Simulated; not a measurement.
## Single-point calculation, with input and output: W$_{4}$S$_{7}$ (charge +2)

- system: W$_{4}$S$_{7}$ (defect cell, 11 atoms in the cell, total charge +2)
- method: DFT LDA+D3(BJ), scalar-relativistic, plane waves, PAW, PAW set soft_1, no spin polarisation

The structure derives from an entry of the Crystallography Open Database. Figures and captions count atoms from 1; the log counts them from 0 in places.

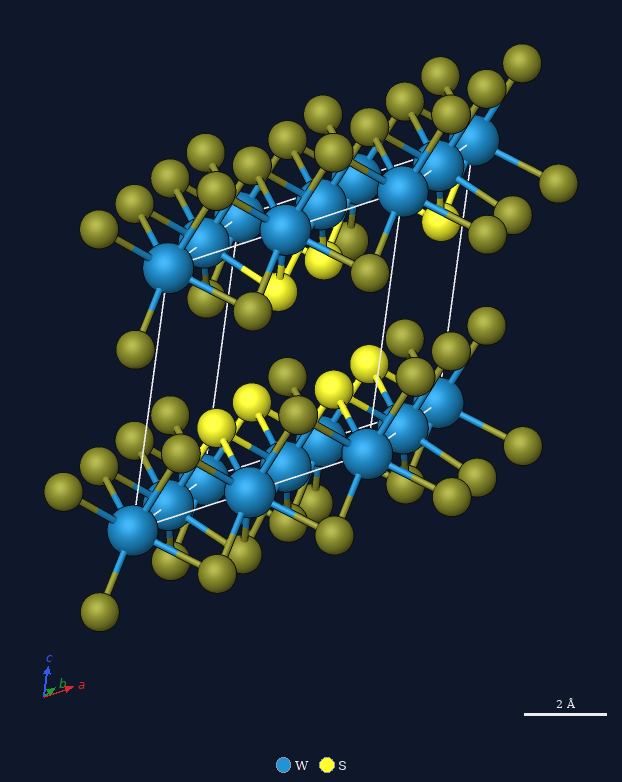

*The input geometry (ball-and-stick view of the cell of the calculation, seen slightly off an axis; neighbours outside the cell are drawn fainter).*

### Key numbers

- outcome: converged
- electrons treated: 96
- free energy: −46643.1054 eV
- Fermi energy: 11.519 eV
- gap on the k-point mesh: none (metallic)
- pressure: 1.81 GPa
- largest force (length of the vector): 8.787 eV/Å
- hardware: 4 threads of Intel Xeon @ 2.50GHz (Skylake/Cascade Lake), 32 GiB of memory available, shared host
- wall time: 36 s (CPU time 2.3 min)
- peak memory: 1.1 GiB

Notes on the run: the PAW datasets were made with another functional; the dispersion correction has no parameters fitted for this combination and takes those fitted for PBE. Spin–orbit coupling is left out, which matters for W.

### The input
```yaml
crystal:
  lattice:
    - [3.099543257, -5.3685664014, 0.0]
    - [6.199086514, 0.0, 0.0]
    - [3.099543257, -1.7895221338, 5.708267761]
  atoms:
    - { symbol: W, position: [0.5006136535, 0.0006136535, 0.9981590395] }
    - { symbol: W, position: [0.0006136535, 0.0006136535, 0.9981590395] }
    - { symbol: W, position: [0.5006136535, 0.5006136535, 0.9981590395] }
    - { symbol: W, position: [0.0006136535, 0.5006136535, 0.9981590395] }
    - { symbol: S, position: [0.7428304371, 0.2428304371, 0.2715086887] }
    - { symbol: S, position: [0.2428304371, 0.2428304371, 0.2715086887] }
    - { symbol: S, position: [0.7428304371, 0.7428304371, 0.2715086887] }
    - { symbol: S, position: [0.2428304371, 0.7428304371, 0.2715086887] }
    - { symbol: S, position: [0.4116516444, 0.3274644394, 0.7242322718] }
    - { symbol: S, position: [0.9252559094, 0.9252559094, 0.7242322718] }
    - { symbol: S, position: [0.4252559094, 0.9252559094, 0.7242322718] }
total_charge: 2
basis:
  ecutwfc: 420
kpoints:
  mp_grid: { grid: [6, 6, 6] }
hamiltonian:
  xc: lda
  pseudopotentials: { kind: paw, paw: { folder: soft_1 } }
  dispersion: d3bj
scf:
  occupations: { method: gaussian, width: 0.05 }
output:
  forces: true
  stress: true
  eigenvalues: true
  write_density: true
  write_potential: true
  elf: true
  volumetric_format: npy
```

Run as:
```bash
dft run input.yaml --threads 4 --pin off --max-ram 8192MiB --backend cpu --events-out ev --progress --plain --runs-dir out
```

### The program's output
```
Warning: [file] the record states the generating functional pbe (its physics header spells it `PBE`), which answers neither for hamiltonian.xc's functional nor for the lda family's — results may be inconsistent (PPs are generated against a specific XC)
Warning: [file] the record states the generating functional pbe (its physics header spells it `PBE`), which answers neither for hamiltonian.xc's functional nor for the lda family's — results may be inconsistent (PPs are generated against a specific XC)
Warning: the engine holds no damping parameters fitted to this dispersion correction and functional, so the run takes those fitted to pbe (hamiltonian.dispersion, under Limitations)
Engine: dft, x86_64-unknown-linux-gnu
Pseudopotentials: kind: paw
Pseudopotential: W, paw, valence charge 14, recommended cutoff 420 eV (normal), [file]
Pseudopotential: S, paw, valence charge 6, recommended cutoff 420 eV (normal), [file]
Functional definition: SPW92
  exchange = slater_x
  correlation = pw_c
Crystal: 11 atoms, lattice volume = 189.972 Å³
Basis set: ecut = 420 eV, 3745 PW (Γ)
Bands: 59, of which v1, the nominal top of the filled ones, is band 48 counted from 1 (47 counted from 0)
Symmetry: 1 space group operations
Space group: P1 (ITA 1), of the structure as read, at distance tolerance 5.7e-5 Å
k-points: 112 of 216 (time reversal used)
Non-local potential: W, projectors of the file, l = 0: 3, l = 1: 2, l = 2: 2, l = 3: 1
Non-local potential: S, projectors of the file, l = 0: 2, l = 1: 2, l = 2: 1
PAW form: soft (Blöchl's): semilocal exchange-correlation on the pseudo side does not see the compensation charge
PAW frozen core: W, regenerated for the run's functional, and the local potential with it (the file was generated under x = pbe(κ = 0.804, μ = 0.2195149727645171), c = pbe(β = 0.06672455060314922))
PAW frozen core: S, regenerated for the run's functional, and the local potential with it (the file was generated under x = pbe(κ = 0.804, μ = 0.2195149727645171), c = pbe(β = 0.06672455060314922))
PAW one-centre angular grid: W, 590 points (default); XC on 64 Gauss nodes
PAW one-centre angular grid: S, 110 points (default); XC on 64 Gauss nodes
Initial density: superposition of atomic densities (chi_scale 0.1, normalization cell, long waves kept (reshape's long-wave potential 0.02 eV rms))
Initial wavefunctions: pseudopotential atomic-orbital guess
Functional: x = slater, c = lda
SCF iter   1: F=—  HF=-46651.050816 eV  |F-HF|=—  |Δ(HF+E_count)|=         —  Δρ=7.61e-2  dr2=4.28e1  ethr=3.10e-3  ⟨swp⟩=7.5  Hψ=31880  notcnv=0
preconditioner: auto → LDOS  [metal: Δε(μ)=0.002 eV  Ē_g=7.681 eV  σ=0.050 eV  W_gap=0.03  n_scr=52 (ndim 8)  ℏωp=21.6 eV  f_vac=0.013  D(μ)=5.97/eV (n_scr^D=52)  β→1.0]
SCF iter   2: F=—  HF=-46648.932491 eV  |F-HF|=—  |Δ(HF+E_count)|=    2.12e0  Δρ=7.05e-2  dr2=2.91e1  ethr=3.10e-3  ⟨swp⟩=5.1  Hψ=20521  notcnv=0  defer=628
SCF iter   3: F=—  HF=-46643.199915 eV  |F-HF|=—  |Δ(HF+E_count)|=    5.73e0  Δρ=9.95e-3  dr2=3.39e-1  ethr=3.10e-3  ⟨swp⟩=5.0  Hψ=20524  notcnv=0  defer=537
SCF iter   4: F=—  HF=-46643.116192 eV  |F-HF|=—  |Δ(HF+E_count)|=   8.37e-2  Δρ=3.60e-3  dr2=6.05e-2  ethr=3.53e-4  ⟨swp⟩=3.7  Hψ=12761  notcnv=0  defer=518
SCF iter   5: F=—  HF=-46643.106951 eV  |F-HF|=—  |Δ(HF+E_count)|=   9.24e-3  Δρ=1.37e-3  dr2=8.05e-3  ethr=6.30e-5  ⟨swp⟩=2.0  Hψ=8856  notcnv=0  defer=518
SCF iter   6: F=—  HF=-46643.105845 eV  |F-HF|=—  |Δ(HF+E_count)|=   1.11e-3  Δρ=6.55e-4  dr2=2.05e-3  ethr=8.39e-6  ⟨swp⟩=2.1  Hψ=9549  notcnv=0  defer=518
SCF iter   7: F=—  HF=-46643.105490 eV  |F-HF|=—  |Δ(HF+E_count)|=   3.54e-4  Δρ=2.81e-4  dr2=3.96e-4  ethr=2.14e-6  ⟨swp⟩=2.0  Hψ=9061  notcnv=0  defer=518
SCF iter   8: F=—  HF=-46643.105423 eV  |F-HF|=—  |Δ(HF+E_count)|=   6.73e-5  Δρ=1.12e-4  dr2=4.44e-5  ethr=4.13e-7  ⟨swp⟩=2.0  Hψ=8612  notcnv=0  defer=518
SCF iter   9: F=—  HF=-46643.105430 eV  |F-HF|=—  |Δ(HF+E_count)|=   6.83e-6  Δρ=4.07e-5  dr2=6.40e-6  ethr=4.63e-8  ⟨swp⟩=2.0  Hψ=10043  notcnv=0  defer=518
SCF iter  10: F=—  HF=-46643.105429 eV  |F-HF|=—  |Δ(HF+E_count)|=   7.63e-7  Δρ=1.26e-5  dr2=5.14e-7  ethr=6.67e-9  ⟨swp⟩=2.0  Hψ=9072  notcnv=0  defer=518
SCF iter  11: F=-46643.105429 eV  HF=-46643.105429 eV  |F-HF|=3.38e-8  |Δ(HF+E_count)|=   2.70e-8  Δρ=4.57e-6  dr2=6.06e-8  ethr=1.04e-10  ⟨swp⟩=21.3  Hψ=60516  notcnv=0
SCF 1 converged in 11 iterations: F = -46643.105429 eV  dr2 = 6.06e-8
  greatest PAW one-centre occupation: 0.999 electrons in one spin orbital (limit 2), on the W atom at site 0 (counted from 0), in its partial waves of l = 0
```

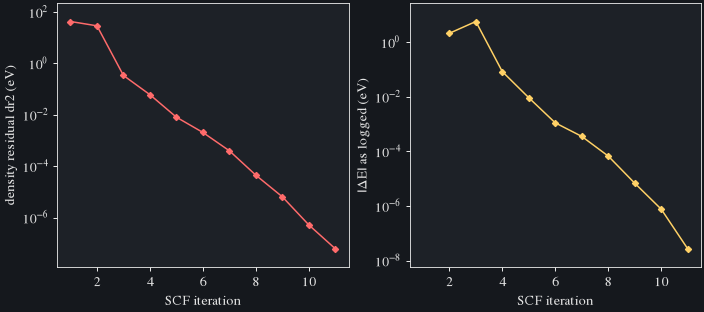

*Convergence of the self-consistent field: density residual dr2 and size of the energy change against the SCF iteration.*

The residual falls at every step.

```
SCF converged after 11 iterations
Free energy (F): -46643.105429 eV
Harris-Foulkes:  -46643.105429 eV  (|F-HF|=3.38e-8)
Internal energy: -46643.096714 eV  (E = F + TS)
E sigma→0 (E₀):  -46643.101071 eV
Entropy (-TS):   -0.008715 eV (-0.792 meV/atom)
Fermi energy:    11.519420 eV
--- Per-component energies (eV) ---
  E_band       = -750.619910
  E_kinetic    = 2405.891642
  E_local      = -6071.707706  (includes V_loc(G=0)·N_el)
  E_nonlocal   = 169.661325
  E_hartree    = 2483.629736
  E_xc         = -1662.254701
  E_vxc        = -1482.840812  (∫ρ·V_xc dr)
  E_paw        = -37334.063974  (= ΣΔE_a)
  E_vpaw       = -738.883063  (= ΣTr[D̂ρ^β])
  E_aug_tail   = 0.000592  (compensation charges beyond the density's cutoff)
  E_ewald      = -6631.533287
  E_disp       = -4.925722  (pairwise vdW)
  E_core_change = 2.205381  (= ΣΔE_core)
  E_smearing   = -0.008715  (= −TS)
  E_closure    = 0.000000  (closes the sum)
  E_deformation_potential = 37.378969  (in the stress; not in F)
  Σ components = -46643.105429   (vs F -46643.105429, Δ=0.00e0)
--- Forces (eV/Å), atoms counted from 1 ---
  atom   1  W     -3.41072189    -2.93324437     4.59056635
  atom   2  W      0.04673213     0.71634813     0.54250081
  atom   3  W     -0.56616222    -0.35262501     0.03550144
  atom   4  W     -0.74042796    -0.05440230     0.08486333
  atom   5  S      0.17926290     0.11225606    -0.71093060
  atom   6  S      0.59285519     0.36274780    -0.06790962
  atom   7  S      0.22182625    -1.01637657     0.36920915
  atom   8  S     -0.72059360     0.11380321     0.07343980
  atom   9  S      6.41148689     3.87980823    -4.58759659
  atom  10  S     -0.09135395    -0.67589967    -0.22826991
  atom  11  S     -1.92293913    -0.15241721    -0.10139392
  max |Σ_I F_I| component: 3.54e-5 eV/Å
--- Stress (GPa, compression-positive) ---
        0.369085       2.709460      -4.952539
        2.709459       0.188388      -4.454656
       -4.952538      -4.454656       4.867851
  P = ⅓ Tr σ = 1.8084 GPa (18.084 kbar)
--- Band table (eV; the first three rows and the last of 112) ---
  k-point 0: bands = ["-62.4847", "-62.4712", "-62.3810", "-62.2564", "-26.9940", "-26.9219", "-26.8070", "-26.7588", "-26.6956", "-26.6595", "-26.6528", "-26.5687", "-26.5169", "-26.4583", "-26.4383", "-26.3904", "-3.7312", "-1.7379", "-1.0921", "-1.0107", "-0.9713", "-0.9432", "-0.7942", "4.1016", "4.8122", "5.0085", "5.5139", "5.6668", "6.0963", "6.3534", "7.2269", "7.3947", "7.5934", "8.2984", "8.3873", "8.4809", "8.7353", "8.9383", "9.1969", "9.3464", "9.6912", "9.7188", "10.0646", "10.3968", "10.9627", "11.0292", "11.1740", "11.5679", "11.9492", "12.9004", "13.1508", "14.2213", "14.6262", "14.7096", "14.7583", "14.8724", "14.9258", "15.1731", "15.2059"]
  k-point 1: bands = ["-62.4847", "-62.4712", "-62.3810", "-62.2564", "-26.9941", "-26.9219", "-26.8070", "-26.7588", "-26.6956", "-26.6595", "-26.6528", "-26.5687", "-26.5169", "-26.4583", "-26.4383", "-26.3904", "-3.6473", "-1.8691", "-1.1568", "-1.0786", "-0.9543", "-0.9256", "-0.7182", "4.2401", "4.8531", "4.9705", "5.3359", "5.7839", "6.1651", "6.4951", "7.2088", "7.2707", "7.5070", "8.2538", "8.3071", "8.4778", "8.8616", "9.0156", "9.2181", "9.4094", "9.5441", "9.7853", "10.1397", "10.3932", "10.6812", "10.9891", "11.2450", "11.7263", "12.0281", "12.9436", "13.1911", "14.2001", "14.6379", "14.7110", "14.7457", "14.8615", "14.8987", "15.1470", "15.2630"]
  k-point 2: bands = ["-62.4847", "-62.4712", "-62.3810", "-62.2564", "-26.9941", "-26.9219", "-26.8070", "-26.7588", "-26.6956", "-26.6595", "-26.6528", "-26.5687", "-26.5169", "-26.4583", "-26.4383", "-26.3904", "-3.4294", "-2.1993", "-1.2106", "-1.1567", "-0.9507", "-0.9230", "-0.6067", "4.4598", "4.7829", "5.0349", "5.1657", "6.0921", "6.3019", "6.7178", "6.9897", "7.2090", "7.3003", "8.0858", "8.2461", "8.4596", "8.9551", "9.0336", "9.1696", "9.3424", "9.7766", "9.9252", "10.2259", "10.3788", "10.4697", "10.8770", "11.2554", "11.8386", "12.1869", "13.0439", "13.2703", "14.1642", "14.6596", "14.7062", "14.7569", "14.8504", "14.9061", "15.0973", "15.1846"]
  k-point 111: bands = ["-62.4837", "-62.4711", "-62.3818", "-62.2567", "-26.9155", "-26.8561", "-26.7646", "-26.7259", "-26.6943", "-26.6721", "-26.6499", "-26.5832", "-26.5497", "-26.5078", "-26.4819", "-26.4763", "-3.0819", "-2.2918", "-1.5752", "-1.0648", "-0.9741", "-0.9719", "-0.6739", "4.8455", "5.6623", "5.7285", "5.9502", "5.9699", "6.4978", "7.0292", "7.0978", "7.2187", "7.4175", "7.6229", "7.7549", "7.9088", "8.2427", "8.4641", "8.8556", "9.2110", "9.2854", "9.7743", "10.2191", "10.3350", "10.5545", "10.6454", "10.9764", "11.1712", "11.3644", "12.5118", "12.9601", "13.6774", "13.9239", "14.3628", "14.5496", "14.7108", "14.8669", "15.1156", "15.3506"]
```

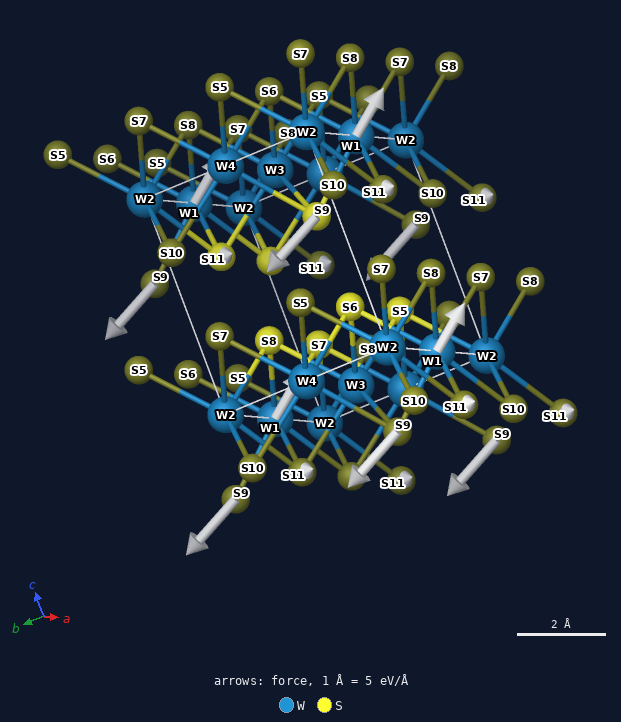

*Forces on the atoms as white arrows (ball-and-stick view of the cell of the calculation, seen at an oblique angle; neighbours outside the cell are drawn fainter; atoms are numbered from 1 in the order of the input).*

The largest act on S9 (8.79 eV/Å); W1 (6.43 eV/Å). The geometry is not a stationary point of this energy.

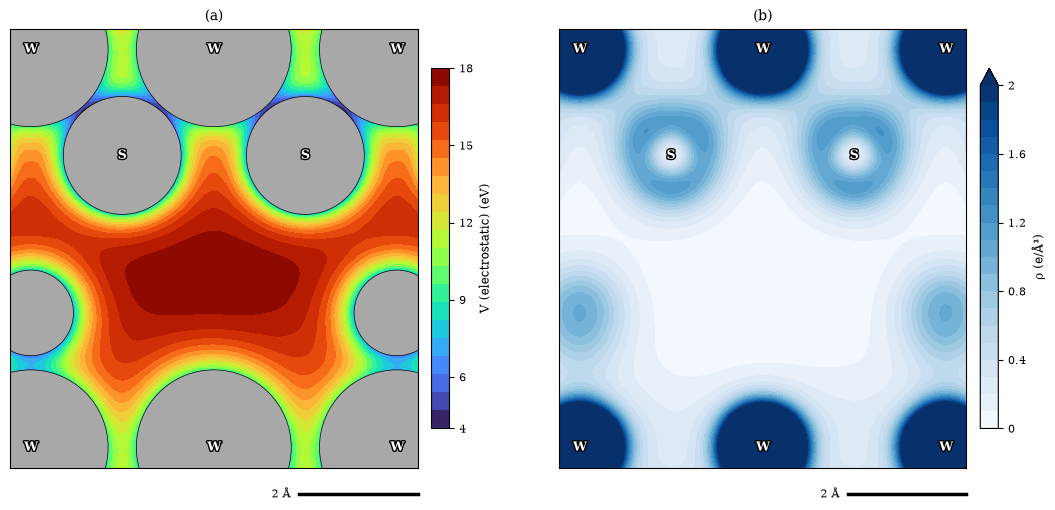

*(a) electrostatic potential (local pseudopotential plus Hartree) felt by an electron; (b) valence electron density on the (101) plane of the calculation cell. Grey discs, where drawn, cover atomic cores.*

W–S (2.37 Å): ρ at the midpoint is about 0.66 e/Å³. Away from the nuclei the density in this plane falls to 0.01 e/Å³ at its lowest. Outside the cores the potential energy rises away from the atoms and is highest about 2.3 Å from the nearest atoms; outside the discs it spans about 14 eV, and its zero is arbitrary. In a PAW calculation such maps are meaningful between the atoms, not at the nuclei.
